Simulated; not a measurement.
# Geometry relaxation, with input and output: Ga10NiN10 (part 1 of 5)

The run: geometry relaxation of Ga10NiN10 (slab, 21 atoms in the cell). Method and program: DFT PBE, scalar-relativistic, plane waves, PAW, spin-polarised.

The structure derives from a Materials Project entry. The input holds or restrains some coordinates. Forces given for the steps count only the free coordinates. It belongs to a series of runs on one base structure; here: Ni at a bridge N-Ga site, atoms relaxed.

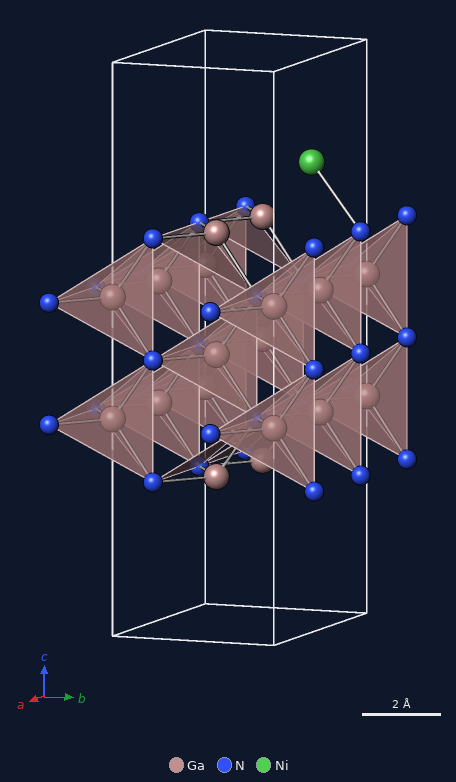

*The input geometry (polyhedral view of the cell of the calculation, with the vacuum cut short, seen slightly off an axis; polyhedra are completed across the faces of the cell). An atom can appear more than once, as a periodic image.*

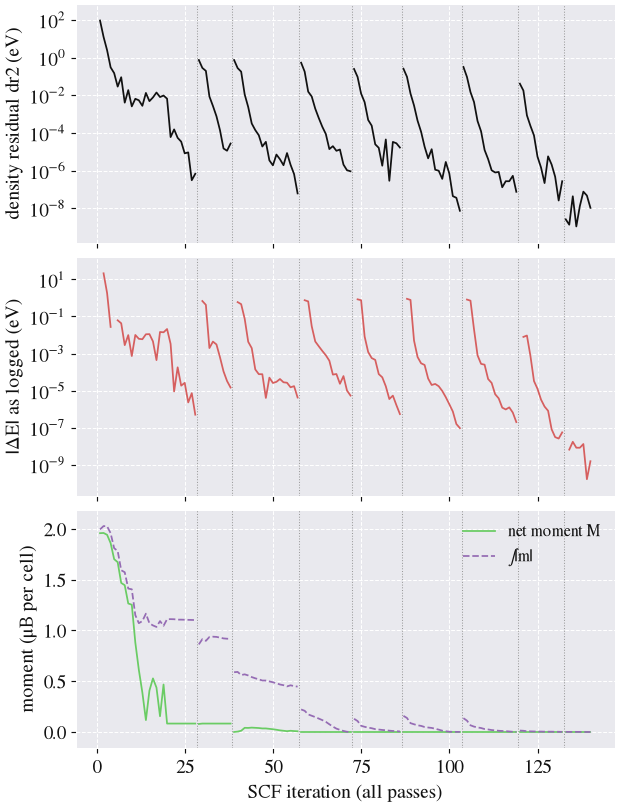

*Convergence of the self-consistent field: density residual dr2, size of the energy change and magnetic moment against the SCF iteration. The dotted lines part the SCF passes of the relaxation: geometry steps, rejected trials and re-solves on a re-selected basis.*

The 9 passes take 8 to 28 iterations each, 140 in all. The net moment goes from 2.0 to 0.0 μB per cell, and ∫|m| falls to zero.

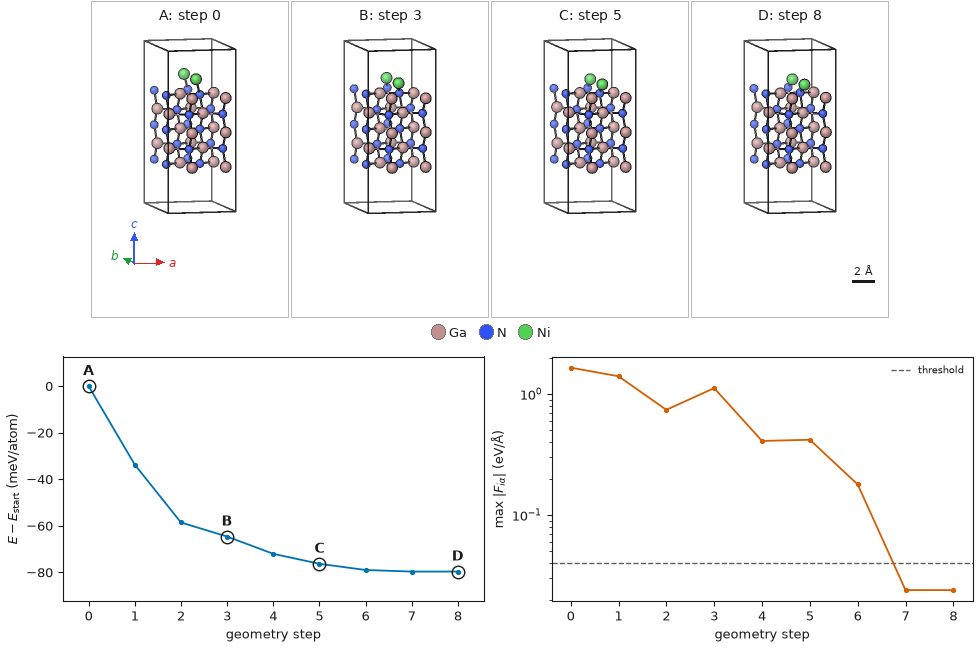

*Frames of the restrained relaxation (ball-and-stick view of the 1 × 2 repeat of the cell, with the vacuum cut short (origin shifted), seen slightly off an axis) above the curves, on which the letters mark them (the first geometry is step 0 here and step 1 in the log).*

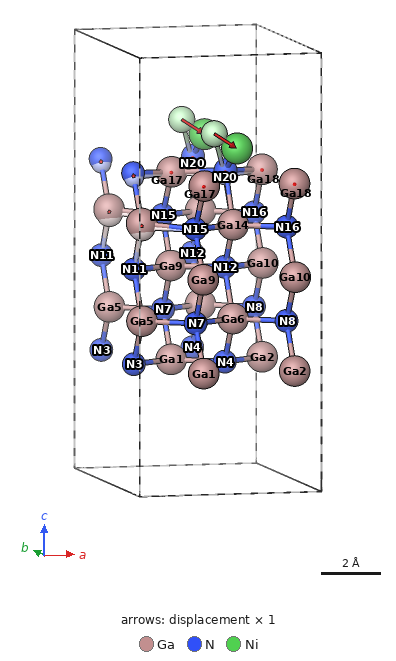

*Start (faint) and end (solid) with the displacements as red arrows, at true length (ball-and-stick view of the 1 × 2 repeat of the cell, with the vacuum cut short (origin shifted), seen slightly off an axis).*

The atom that moves furthest is Ni21 (0.94 Å). By element the largest moves are Ni 0.94 Å, N 0.24 Å, Ga 0.15 Å. The cell stays as it was. Distances before and after: N20–Ni21 2.473 → 1.837 Å, Ga14–N20 1.952 → 2.038 Å, Ga17–N19 1.952 → 1.892 Å, Ga17–N20 1.952 → 1.990 Å. New bonds form: N20–Ni21 (2.47 → 1.84 Å). Among the angles that change: Ga17–N20–Ni21 97.6° → 124.1°, Ga14–N20–Ni21 98.1° → 89.3°, Ga18–N20–Ni21 131.1° → 124.1°. The energy falls by 79.6 meV per atom in 8 geometry steps. The largest force component goes from 1.7 to 0.024 eV/Å. (Atoms are counted from 1 in the order of the input.)

The input that produced these results follows, with the program's output.

### Input file
```yaml
crystal:
  lattice:
    - [6.37386224, 0.0, 0.0]
    - [0.0, 4.50700121, 0.0]
    - [0.0, 0.0, 27.9938624712]
  atoms:
    - { symbol: Ga, position: [0.25, 0.5, 0.3572211591] }
    - { symbol: Ga, position: [0.75, 0.5, 0.3572211591] }
    - { symbol: "N", position: [0.0, 0.25, 0.3572211591] }
    - { symbol: "N", position: [0.5, 0.25, 0.3572211591] }
    - { symbol: Ga, position: [0.0, 0.0, 0.4141431226] }
    - { symbol: Ga, position: [0.5, 0.0, 0.4141431226] }
    - { symbol: "N", position: [0.25, 0.75, 0.4141431226] }
    - { symbol: "N", position: [0.75, 0.75, 0.4141431226] }
    - { symbol: Ga, position: [0.25, 0.5, 0.4710650861] }
    - { symbol: Ga, position: [0.75, 0.5, 0.4710650861] }
    - { symbol: "N", position: [0.0, 0.25, 0.4710650861] }
    - { symbol: "N", position: [0.5, 0.25, 0.4710650861] }
    - { symbol: Ga, position: [0.0, 0.0, 0.5279870496] }
    - { symbol: Ga, position: [0.5, 0.0, 0.5279870496] }
    - { symbol: "N", position: [0.25, 0.75, 0.5279870496] }
    - { symbol: "N", position: [0.75, 0.75, 0.5279870496] }
    - { symbol: Ga, position: [0.25, 0.5, 0.5849090131] }
    - { symbol: Ga, position: [0.75, 0.5, 0.5849090131] }
    - { symbol: "N", position: [0.0, 0.25, 0.5849090131] }
    - { symbol: "N", position: [0.5, 0.25, 0.5849090131] }
    - { symbol: Ni, position: [0.375, 0.875, 0.6427788409], spin: 2.0 }
basis:
  ecutwfc: 420.0
  fft_grid_basis: typed
kpoints:
  mp_grid: { grid: [4, 6, 1] }
hamiltonian:
  xc: pbe
  pseudopotentials: { kind: paw }
scf:
  occupations: { method: gaussian, width: 0.05 }
output:
  forces: true
  eigenvalues: true
  populations: true
efield:
  axis: 3
  dipole_correction: true
  ramp_width: 0.04
magnetization:
  spin_polarized: true
relax:
  adjacent_minimum: "off"
  f_tol: 0.04
  max_steps: 40
  constraints: [{ sites: [0, 1, 2, 3, 4, 5, 6, 7] }]
```

Run as:
```bash
dft run input.yaml --threads 4 --pin off --max-ram 8847MiB --backend cpu --events-out ev --progress --plain --runs-dir out
```

### Log
```
Engine: dft, aarch64-unknown-linux-gnu
Pseudopotentials: kind: paw
Pseudopotential: Ga, paw, valence charge 13, recommended cutoff 420 eV (normal), Ga.paw
Pseudopotential: N, paw, valence charge 5, recommended cutoff 420 eV (normal), N.paw
Pseudopotential: Ni, paw, valence charge 18, recommended cutoff 420 eV (normal), Ni.paw
Functional definition: PBE
  parameter kappa = 0.804
  parameter beta = 0.06672455060314922
  exchange = pbe_x(kappa = kappa, mu = beta*pi^2/3)
  correlation = pbe_c(beta = beta)
Crystal: 21 atoms, lattice volume = 804.180 Å³
Basis set: ecut = 420 eV, 15703 PW (Γ), exchange–correlation on 90×64×384 points (8 copies of the dense FFT grid, shifted against one another)
Bands: 121, of which v1, the nominal top of the filled ones, is band 99 counted from 1 (98 counted from 0)
Symmetry: 1 space group operations
k-points: 14 of 24 (time reversal used)
Non-local potential: Ga, projectors of the file, l = 0: 2, l = 1: 2, l = 2: 3, l = 3: 1
Non-local potential: N, projectors of the file, l = 0: 2, l = 1: 2, l = 2: 1
Non-local potential: Ni, projectors of the file, l = 0: 3, l = 1: 2, l = 2: 3, l = 3: 1
PAW form: soft (Blöchl's): semilocal exchange-correlation on the pseudo side does not see the compensation charge
PAW one-centre angular grid: Ga, 590 points (default); XC on 64 Gauss nodes
PAW one-centre angular grid: N, 110 points (default); XC on 64 Gauss nodes
PAW one-centre angular grid: Ni, 590 points (default); XC on 64 Gauss nodes
Initial density: superposition of atomic densities (neutral atoms: chi_scale 0, normalization atom)
Starting moments: Σ|m| = 2 μB on 1 of 21 sites
Initial wavefunctions: pseudopotential atomic-orbital guess
Functional: x = pbe(κ = 0.804, μ = 0.2195149727645171), c = pbe(β = 0.06672455060314922)
```

Time and hardware: a run of the PBE relaxation behind this (21 atoms in its input) took 36 min of wall time on 4 threads of Arm Neoverse V1, with a peak memory of 3.3 GiB. The host was shared, and the program was a development build.
